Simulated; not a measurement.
# CaO: energies, forces and stress near the listed structure

Aim: see how energy, forces, stress and gap of CaO answer to random distortions, distortions that keep the symmetry. Nothing is relaxed unless a step says so.

The COD cell was measured well above room temperature, so it is larger than a cold one.

Program: an electronic-structure code. Level of theory: DFT PBE, scalar-relativistic, plane waves, PAW. These are calculated values, not measurements.

1 further run of the same task is left out (set aside as unsound or not needed).

## (1) The structure to begin with

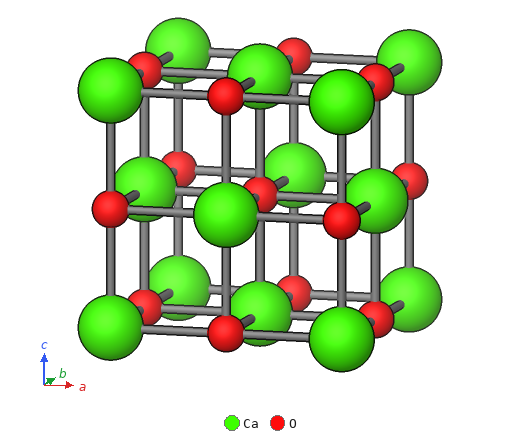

The starting structure, seen slightly off an axis (calcium green, oxygen red). Atoms on the faces are drawn again on the opposite ones. The cell drawn here is the conventional one.

As a file:

```cif
data_structure
_symmetry_space_group_name_H-M 'Fm-3m'
_symmetry_Int_Tables_number 225
_cell_length_a 4.8980
_cell_length_b 4.8980
_cell_length_c 4.8980
_cell_angle_alpha 90.000
_cell_angle_beta 90.000
_cell_angle_gamma 90.000
_cell_volume 117.50
loop_
_atom_site_label
_atom_site_type_symbol
_atom_site_symmetry_multiplicity
_atom_site_Wyckoff_symbol
_atom_site_fract_x
_atom_site_fract_y
_atom_site_fract_z
_atom_site_occupancy
Ca1 Ca 4 a 0.00000 0.00000 0.00000 1
O1 O 4 b 0.50000 0.00000 0.00000 1
```

The structure comes from the Crystallography Open Database.

## (2) Random moves and strain, cell strained

What differs from the listed cell: strain xx, yy, zz, yz, xz, xy = -0.2, +0.5, +0.5, -0.1, +0.1, -0.2 %; atoms moved by 0.25 Å root mean square, at most 0.25 Å.

Input file input.yaml:

```yaml
crystal:
  lattice:
    - [-0.0034286, 2.45862457, 2.45899192]
    - [2.44618365, -0.00918375, 2.46474707]
    - [2.43766113, 2.4558572, -0.00066123]
  atoms:
    - { symbol: Ca, position: [0.0352960392, -0.0081094324, 0.0525112291] }
    - { symbol: O, position: [0.4647039608, 0.5081094324, 0.4474887709] }
basis:
  ecutwfc: 420
kpoints:
  mp_grid: { grid: [8, 8, 8] }
hamiltonian:
  xc: pbe
scf:
  occupations: { method: gaussian, width: 0.02 }
output:
  forces: true
  stress: true
  eigenvalues: true
```

Standard output, shortened:

```text
Warning: RAYON_NUM_THREADS=1 ignored (pool sized by the plan → 1); use --threads N
[...]
Pseudopotentials: kind: paw
Pseudopotential: Ca, paw, valence charge 10, recommended cutoff 420 eV (normal), Ca.paw
Pseudopotential: O, paw, valence charge 6, recommended cutoff 420 eV (normal), O.paw
Functional definition: PBE
[...]
Crystal: 2 atoms, lattice volume = 29.624 Å³
Basis set: ecut = 420 eV, 557 PW (Γ), exchange–correlation on 48×48×48 points (8 copies of the dense FFT grid, shifted against one another)
Bands: 12, of which v1, the nominal top of the filled ones, is band 8 counted from 1 (7 counted from 0)
Symmetry: 1 space group operations
Space group: P1 (ITA 1), of the structure as read, at distance tolerance 3.1e-5 Å
k-points: 260 of 512 (time reversal used)
[...]
SCF iter   1: F=—  HF=-2387.338360 eV  |F-HF|=—  |Δ(HF+E_count)|=         —  Δρ=1.59e-3  dr2=6.07e-4  ethr=1.77e-3  ⟨swp⟩=7.2  Hψ=23073  notcnv=0
[...]
SCF iter   6: F=-2387.338312 eV  HF=-2387.338312 eV  |F-HF|=2.87e-8  |Δ(HF+E_count)|=   9.87e-8  Δρ=1.18e-5  dr2=3.53e-8  ethr=6.25e-10  ⟨swp⟩=3.0  Hψ=11322  notcnv=0
[...]
SCF converged after 6 iterations
Free energy (F): -2387.338312 eV
[...]
E sigma→0 (E₀):  -2387.338312 eV
Fermi energy:    8.790764 eV
[...]
--- Forces (eV/Å), atoms counted from 1 ---
  atom   1  Ca    -0.36749535    -1.96663799    -0.10849068
  atom   2  O      0.36758862     1.96666378     0.10856856
[...]
--- Stress (GPa, compression-positive) ---
        0.252477      -2.078005      -0.461399
       -2.078001      16.467666      -1.121474
       -0.461400      -1.121477      -3.542480
  P = ⅓ Tr σ = 4.3926 GPa (43.926 kbar)
--- Band table (eV; the first three rows and the last of 260) ---
  k-point 0: bands = ["-30.6444", "-11.6987", "-11.4744", "-11.4611", "-8.3096", "6.4068", "6.4569", "6.4860", "10.9995", "13.2098", "13.7819", "14.1838"]
[...]
```

Run time: 7.4 s. Hardware: 1 thread of an x86-64 CPU, shared host; peak memory 0.44 GiB.

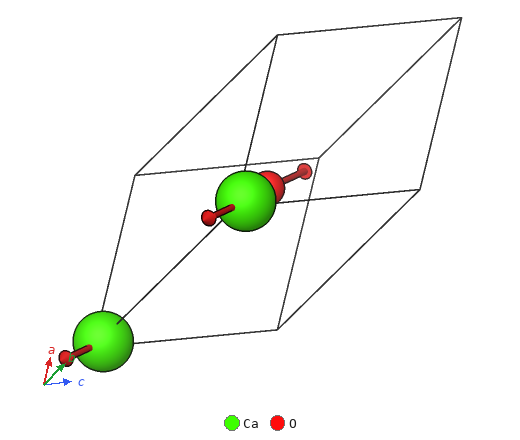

The distorted cell with the forces as red arrows; the longest stands for 2.00 eV/Å.

## (3) A distortion that keeps the symmetry

The change: strain xx, yy, zz, yz, xz, xy = +3.0, +3.0, +3.0, +0.0, +0.0, +0.0 %.

Input file input.yaml:

```yaml
crystal:
  lattice:
    - [0.0, 2.52212714, 2.52212714]
    - [2.52212714, 0.0, 2.52212714]
    - [2.52212714, 2.52212714, 0.0]
  atoms:
    - { symbol: Ca, position: [0.0, 0.0, 0.0] }
    - { symbol: O, position: [0.5, 0.5, 0.5] }
basis:
  ecutwfc: 420
kpoints:
  mp_grid: { grid: [8, 8, 8] }
hamiltonian:
  xc: pbe
scf:
  occupations: { method: gaussian, width: 0.02 }
output:
  forces: true
  stress: true
  eigenvalues: true
```

Standard output, shortened:

```text
Warning: RAYON_NUM_THREADS=1 ignored (pool sized by the plan → 1); use --threads N
[...]
Pseudopotentials: kind: paw
Pseudopotential: Ca, paw, valence charge 10, recommended cutoff 420 eV (normal), Ca.paw
Pseudopotential: O, paw, valence charge 6, recommended cutoff 420 eV (normal), O.paw
Functional definition: PBE
[...]
Crystal: 2 atoms, lattice volume = 32.087 Å³
Basis set: ecut = 420 eV, 609 PW (Γ), exchange–correlation on 48×48×48 points (8 copies of the dense FFT grid, shifted against one another)
Bands: 12, of which v1, the nominal top of the filled ones, is band 8 counted from 1 (7 counted from 0)
Symmetry: 48 space group operations
Space group: Fm-3m (ITA 225), of the structure as read, at distance tolerance 3.2e-5 Å
k-points: 29 of 512
[...]
SCF iter   1: F=—  HF=-2387.581735 eV  |F-HF|=—  |Δ(HF+E_count)|=         —  Δρ=1.36e-3  dr2=5.87e-4  ethr=1.77e-3  ⟨swp⟩=7.5  Hψ=2477  notcnv=0
[...]
SCF iter   7: F=-2387.581803 eV  HF=-2387.581803 eV  |F-HF|=1.77e-8  |Δ(HF+E_count)|=   3.42e-8  Δρ=7.38e-6  dr2=1.99e-8  ethr=6.25e-10  ⟨swp⟩=4.0  Hψ=919  notcnv=0
[...]
SCF converged after 7 iterations
Free energy (F): -2387.581803 eV
[...]
E sigma→0 (E₀):  -2387.581803 eV
Fermi energy:    8.035848 eV
[...]
--- Forces (eV/Å), atoms counted from 1 ---
  atom   1  Ca    -0.00000000    -0.00000000     0.00000000
  atom   2  O      0.00000000    -0.00000000    -0.00000000
[...]
--- Stress (GPa, compression-positive) ---
      -10.321220      -0.000000      -0.000000
        0.000000     -10.321220      -0.000000
       -0.000000       0.000000     -10.321220
  P = ⅓ Tr σ = -10.3212 GPa (-103.212 kbar)
--- Band table (eV; the first three rows and the last of 29) ---
  k-point 0: bands = ["-32.0575", "-12.8986", "-12.8986", "-12.8986", "-9.0380", "6.2155", "6.2155", "6.2155", "9.8617", "12.0623", "12.0623", "12.0623"]
[...]
```

Run time: 0.9 s. Hardware: 1 thread of an x86-64 CPU, shared host; peak memory 0.32 GiB.

## (4) Results

| step | case | energy (meV/atom) | pressure (GPa) | largest force (eV/Å) | gap on the mesh (eV) |
| --- | --- | --- | --- | --- | --- |
| 2 | random moves and strain, cell strained | +0.0 | 4.4 | 2.00 | 4.42 |
| 3 | a distortion that keeps the symmetry | -121.7 | -10.3 | 0.00 | 3.64 |

Energies are counted from step 2, with the smearing taken to zero. 

Among the distorted cells of the listed formula and level the largest force, 2.00 eV/Å, comes in step 2, shared by 2 atoms. Among the distorted cells of the listed formula and level the gap runs from 3.64 eV to 4.42 eV.

These are semilocal Kohn-Sham gaps, which aren't the measured quantity. Such gaps usually fall short of the measured ones.
